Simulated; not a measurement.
# LaFe₃B₄O₁₂: which moments are parallel?

LaFe₃B₄O₁₂ (space group R32, No. 155). Collinear spins, PBEsol+U. Red arrows stand for moments up, blue ones for moments down; the arrows' direction in space is only a way to draw them. Other atoms are drawn small. Thin lines mark a cell that repeats in the calculation.

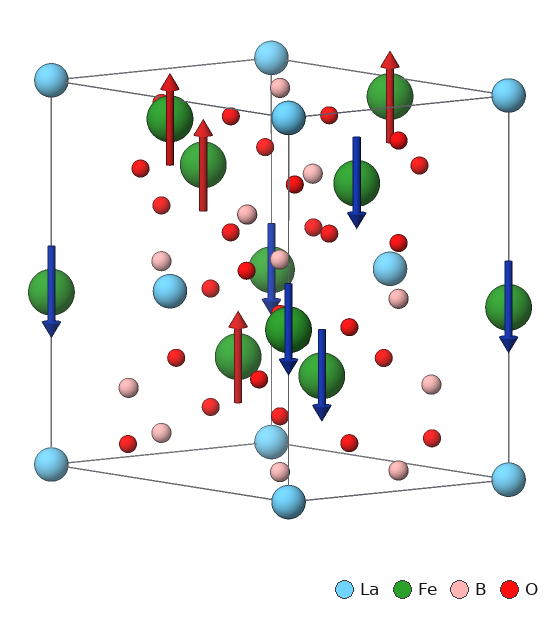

The Fe atoms carry 3.93 μB each, as the program attributes them to the atoms. Weaker moments, up to 0.13 μB on O, have no arrow. Counted once each, as many moments point up as down, so the order is antiferromagnetic; the picture shows some atoms more than once. One run doesn't tell whether another order has a lower energy.

Run time: 8.1 s on 1 × NVIDIA GB200 with 32 threads of Arm Neoverse V2, shared host (SCF, PBEsol+U, spin-polarised, LaFe3B4O12, 40 atoms, k-mesh 6×3×6, cutoff 420 eV).
